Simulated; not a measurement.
# Single-point calculation of NaTl

System: NaTl (Fd-3m, 4 atoms in the cell).
Method: DFT r2SCAN, scalar-relativistic, plane waves, PAW, no spin polarisation.

The structure derives from an entry of the Crystallography Open Database. It belongs to a series of runs on one base structure; here: structure reported for this formula (Fd-3m, No. 227). Figures and captions count atoms from 1; the log counts them from 0 in places.

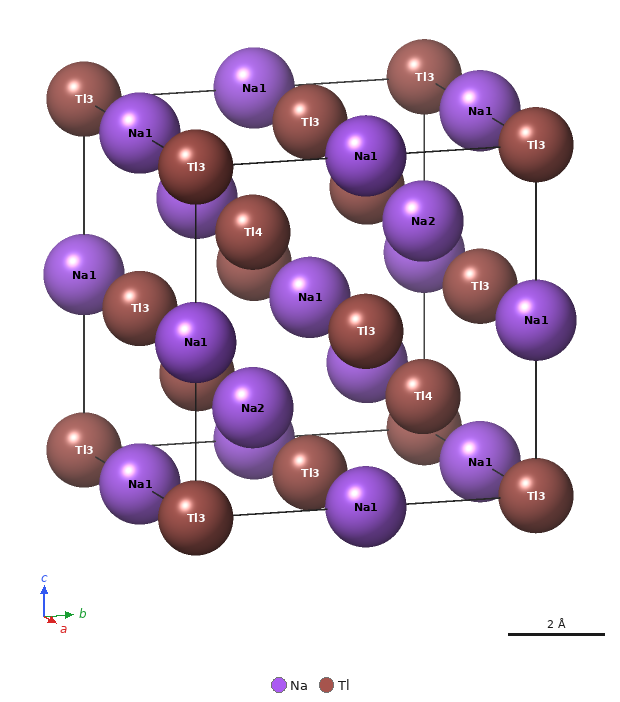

*The input geometry (spheres-only view of the cell 4 times as large as that of the calculation, set on its symmetry axes, seen slightly off an axis; atoms are numbered from 1 in the order of the input).*

### Input file
```yaml
crystal:
  lattice:
    - [0.0, 3.7353, 3.7353]
    - [3.7353, 0.0, 3.7353]
    - [3.7353, 3.7353, 0.0]
  atoms:
    - { symbol: Na, position: [0.5, 0.5, 0.5] }
    - { symbol: Na, position: [0.75, 0.75, 0.75] }
    - { symbol: Tl, position: [0.0, 0.0, 0.0] }
    - { symbol: Tl, position: [0.25, 0.25, 0.25] }
basis:
  ecutwfc: 500
kpoints:
  mp_grid: { grid: [4, 4, 4] }
hamiltonian:
  xc: r2scan
scf:
  occupations: { method: gaussian, width: 0.1 }
  lower_state_search: "off"
output:
  forces: true
  stress: true
  eigenvalues: true
```

Hardware: 1 thread of Arm Neoverse V2, 24 GiB of memory available, shared host.

Run as:
```bash
dft run input.yaml --threads 1 --pin off --max-ram 2560MiB --backend cpu --events-out ev --progress --plain --runs-dir out
```

### The program's output
```
Engine: dft, aarch64-unknown-linux-gnu
Pseudopotentials: kind: paw
Pseudopotential: Na, paw, valence charge 9, recommended cutoff 500 eV (meta_gga), Na.paw
Pseudopotential: Tl, paw, valence charge 13, recommended cutoff 500 eV (meta_gga), Tl.paw
Functional definition: r2SCAN
  parameter k0 = 0.174
  parameter k1 = 0.065
  parameter a1 = 4.9479
  exchange = r2scan_x(k0 = k0, k1 = k1, a1 = a1)
  correlation = r2scan_c
Crystal: 4 atoms, lattice volume = 104.233 Å³
Basis set: ecut = 500 eV, 2685 PW (Γ), exchange–correlation on 160×160×160 points (64 copies of the dense FFT grid, shifted against one another)
Bands: 27, of which v1, the nominal top of the filled ones, is band 22 counted from 1 (21 counted from 0)
Symmetry: 48 space group operations
Space group: Fd-3m (ITA 227), of the structure as read, at distance tolerance 4.7e-5 Å
k-points: 8 of 64
Non-local potential: Na, projectors of the file, l = 0: 3, l = 1: 2, l = 2: 1
Non-local potential: Tl, projectors of the file, l = 0: 2, l = 1: 2, l = 2: 2, l = 3: 1
PAW form: soft (Blöchl's): semilocal exchange-correlation on the pseudo side does not see the compensation charge
PAW frozen core: Na, regenerated for the run's functional (the file was generated under x = pbe(κ = 0.804, μ = 0.2195149727645171), c = pbe(β = 0.06672455060314922))
PAW frozen core: Tl, regenerated for the run's functional (the file was generated under x = pbe(κ = 0.804, μ = 0.2195149727645171), c = pbe(β = 0.06672455060314922))
PAW one-centre angular grid: Na, 302 points (default); XC on 339 of its mesh's 2595 points in the sphere
PAW one-centre angular grid: Tl, 590 points (default); XC on 160 Gauss nodes
Initial density: superposition of atomic densities (neutral atoms: chi_scale 0, normalization atom), corrected by the library's trained network
Initial wavefunctions: pseudopotential atomic-orbital guess
Functional: x = r2scan, c = r2scan; τ floored in thin density (d = 2e-4 eV/Å³)
SCF iter   1: F=-25894.868537 eV  HF=-25894.894343 eV  |F-HF|=2.58e-2  |Δ(HF+E_count)|=         —  Δρ=8.95e-3  dr2=7.35e-2  dr2_τ=2.17e-2  ethr=1.77e-3  ⟨swp⟩=5.5  Hψ=902  notcnv=0
preconditioner: auto → none  [insulator: Δε(μ)=0.421 eV  Ē_g=13.172 eV  σ=0.100 eV  W_gap=0.70  n_scr=14 (ndim 8)  ℏωp=19.2 eV  f_vac=0.000  D(μ)=3.19/eV (n_scr^D=14)  ε∞_Penn≈3.1]
SCF iter   2: F=-25894.902115 eV  HF=-25894.900032 eV  |F-HF|=2.08e-3  |Δ(HF+E_count)|=   5.69e-3  Δρ=2.19e-3  dr2=4.77e-3  dr2_τ=2.07e-3  ethr=1.67e-4  ⟨swp⟩=2.0  Hψ=493  notcnv=0  defer=3
SCF iter   3: F=-25894.902647 eV  HF=-25894.902204 eV  |F-HF|=4.43e-4  |Δ(HF+E_count)|=   2.17e-3  Δρ=9.90e-4  dr2=8.87e-4  dr2_τ=9.49e-5  ethr=1.08e-5  ⟨swp⟩=2.9  Hψ=429  notcnv=0  defer=3
SCF iter   4: F=-25894.902733 eV  HF=-25894.902740 eV  |F-HF|=7.48e-6  |Δ(HF+E_count)|=   5.36e-4  Δρ=1.61e-4  dr2=2.58e-5  dr2_τ=1.65e-6  ethr=2.02e-6  ⟨swp⟩=2.8  Hψ=382  notcnv=0  defer=3
SCF iter   5: F=-25894.902745 eV  HF=-25894.902743 eV  |F-HF|=1.49e-6  |Δ(HF+E_count)|=   3.20e-6  Δρ=4.98e-5  dr2=1.25e-6  dr2_τ=1.23e-7  ethr=5.86e-8  ⟨swp⟩=2.0  Hψ=391  notcnv=0  defer=3
SCF iter   6: F=-25894.902745 eV  HF=-25894.902745 eV  |F-HF|=2.97e-8  |Δ(HF+E_count)|=   1.87e-6  Δρ=7.87e-6  dr2=4.94e-8  dr2_τ=3.34e-9  ethr=2.27e-10  ⟨swp⟩=8.2  Hψ=1135  notcnv=0
SCF 1 converged in 6 iterations: F = -25894.902745 eV  dr2 = 4.94e-8
  greatest PAW one-centre occupation: 1.000 electrons in one spin orbital (limit 2), on the Na atom at site 1 (counted from 0), in its partial waves of l = 0
```

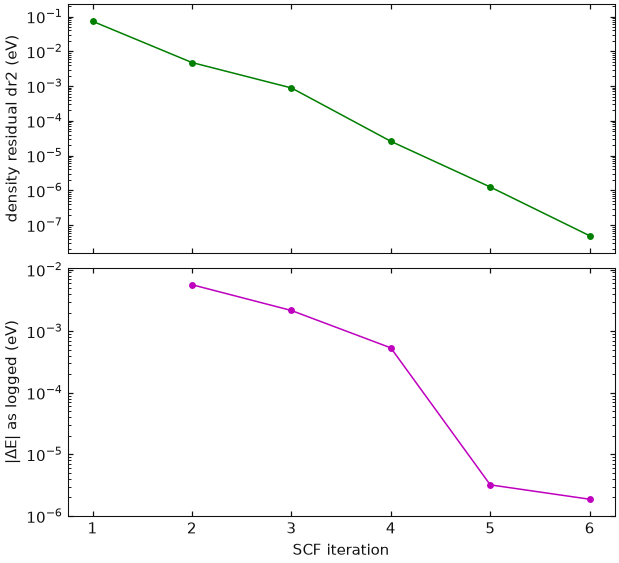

*Convergence of the self-consistent field: density residual dr2 and size of the energy change against the SCF iteration.*

The residual falls at every step.

```
SCF converged after 6 iterations
Free energy (F): -25894.902745 eV
Harris-Foulkes:  -25894.902745 eV  (|F-HF|=2.97e-8)
Internal energy: -25894.887396 eV  (E = F + TS)
E sigma→0 (E₀):  -25894.895071 eV
Entropy (-TS):   -0.015349 eV (-3.837 meV/atom)
Fermi energy:    7.666685 eV
--- Per-component energies (eV) ---
  E_band       = -474.554577
  E_kinetic    = 913.118605
  E_local      = -4395.574288  (includes V_loc(G=0)·N_el)
  E_nonlocal   = 865.179212
  E_hartree    = 1600.728962
  E_xc         = -509.358154
  E_vxc        = -423.536356  (∫ρ·V_xc dr)
  E_paw        = -20922.021257  (= ΣΔE_a)
  E_vpaw       = -669.784152  (= ΣTr[D̂ρ^β])
  E_aug_tail   = 0.000030  (compensation charges beyond the density's cutoff)
  E_vtau       = 34.589838  (kinetic-family band-sum trace: ∫τ·v_τ [+ j·A + Jᵃ·Aᵃ] dr)
  E_ewald      = -3448.987494
  E_core_change = 2.026987  (= ΣΔE_core)
  E_smearing   = -0.015349  (= −TS)
  E_closure    = -0.000000  (closes the sum)
  Σ components = -25894.902745   (vs F -25894.902745, Δ=0.00e0)
--- Forces (eV/Å), atoms counted from 1 ---
  atom   1  Na    -0.00000000     0.00000000     0.00000000
  atom   2  Na    -0.00000000    -0.00000000    -0.00000000
  atom   3  Tl    -0.00000000     0.00000000     0.00000000
  atom   4  Tl    -0.00000000     0.00000000    -0.00000000
  max |Σ_I F_I| component: 4.63e-17 eV/Å
--- Stress (GPa, compression-positive) ---
        0.481615       0.000000      -0.000000
        0.000000       0.481615      -0.000000
        0.000000       0.000000       0.481615
  P = ⅓ Tr σ = 0.4816 GPa (4.816 kbar)
--- Band table (eV; the first three rows and the last of 8) ---
  k-point 0: bands = ["-48.1438", "-48.1361", "-18.5759", "-18.5759", "-18.5759", "-18.5405", "-18.5405", "-18.5405", "-4.6282", "-4.6282", "-4.6282", "-4.6031", "-4.6031", "-4.2192", "-4.2192", "-4.2192", "-4.1474", "-4.1474", "-1.6700", "4.9396", "8.5402", "8.5402", "8.5402", "9.4650", "9.4650", "9.4650", "10.5007"]
  k-point 1: bands = ["-48.1429", "-48.1369", "-18.5782", "-18.5782", "-18.5762", "-18.5410", "-18.5382", "-18.5382", "-4.6683", "-4.6683", "-4.6275", "-4.5417", "-4.5417", "-4.2479", "-4.2455", "-4.2455", "-4.1279", "-4.1279", "-1.1707", "3.4652", "7.0647", "7.6970", "7.6970", "10.2637", "10.2637", "10.9882", "12.1031"]
  k-point 2: bands = ["-48.1418", "-48.1380", "-18.5803", "-18.5803", "-18.5767", "-18.5413", "-18.5362", "-18.5362", "-4.6736", "-4.6736", "-4.6262", "-4.5257", "-4.5257", "-4.2776", "-4.2457", "-4.2457", "-4.1239", "-4.1239", "-0.3046", "1.8492", "6.5501", "7.2737", "7.2737", "10.1702", "10.1702", "11.4852", "13.9551"]
  k-point 7: bands = ["-48.1399", "-48.1399", "-18.5850", "-18.5850", "-18.5586", "-18.5586", "-18.5322", "-18.5322", "-4.7225", "-4.7225", "-4.5044", "-4.5044", "-4.3935", "-4.3935", "-4.3300", "-4.3300", "-4.0678", "-4.0678", "0.8718", "0.8718", "5.3079", "5.3079", "9.8414", "9.8414", "10.9888", "10.9888", "15.1882"]
```

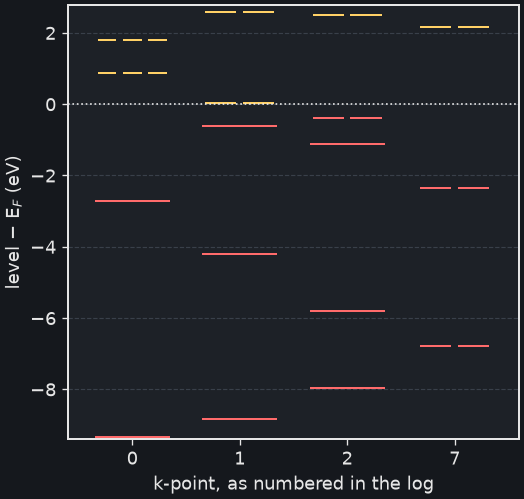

*Kohn–Sham levels near the Fermi level (dotted) at the few k-points that the log prints; levels within 0.02 eV of each other stand side by side.*

The system is metallic on the full mesh.

### Summary

| quantity | value |
| --- | --- |
| outcome | converged |
| space group (tolerance 0.01 Å) | Fd-3m (227) |
| electrons treated | 44 |
| free energy | −25894.9027 eV |
| Fermi energy | 7.667 eV |
| gap on the k-point mesh | none (metallic) |
| pressure | 0.48 GPa |
| largest force (length of the vector) | under 0.001 eV/Å |
| wall time | 4.1 s |
| peak memory | 0.58 GiB |

### Remarks

Spin–orbit coupling is left out, which matters for Tl.
